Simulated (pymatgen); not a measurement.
# Two forms of Cs₃FeF₆ told apart by their powder lines

Cs₃FeF₆ is shown here in two structures: cubic Fm3̄m with a = 9.459 Å, and tetragonal I4/mmm with a = 6.722 Å and c = 10.080 Å; both cells were computed by DFT. Both are simulations from the crystal structure: X-rays of 0.4959 Å, from 2° to 17°, kinematic theory, B factors of 0.8 to 1.7 Å². Lines under 0.5 % of the strongest are left out.

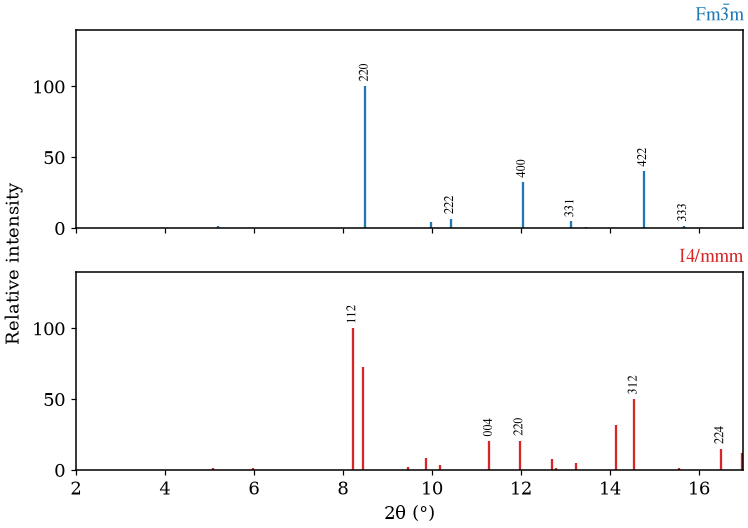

A line at 14.13° (32 %) points to I4/mmm: Fm3̄m has none within 0.6° of it. The Fm3̄m form takes 21.2 Å³ an atom, the I4/mmm form 22.8 Å³. The simulation doesn't tell which of the two is stable.

Measured cost of the runs behind these results (pymatgen, X-ray powder pattern, Cs3FeF6): 2 runs, 2.3 to 2.8 s each, on 1 thread of Intel Xeon 6975P-C (Granite Rapids), shared host.
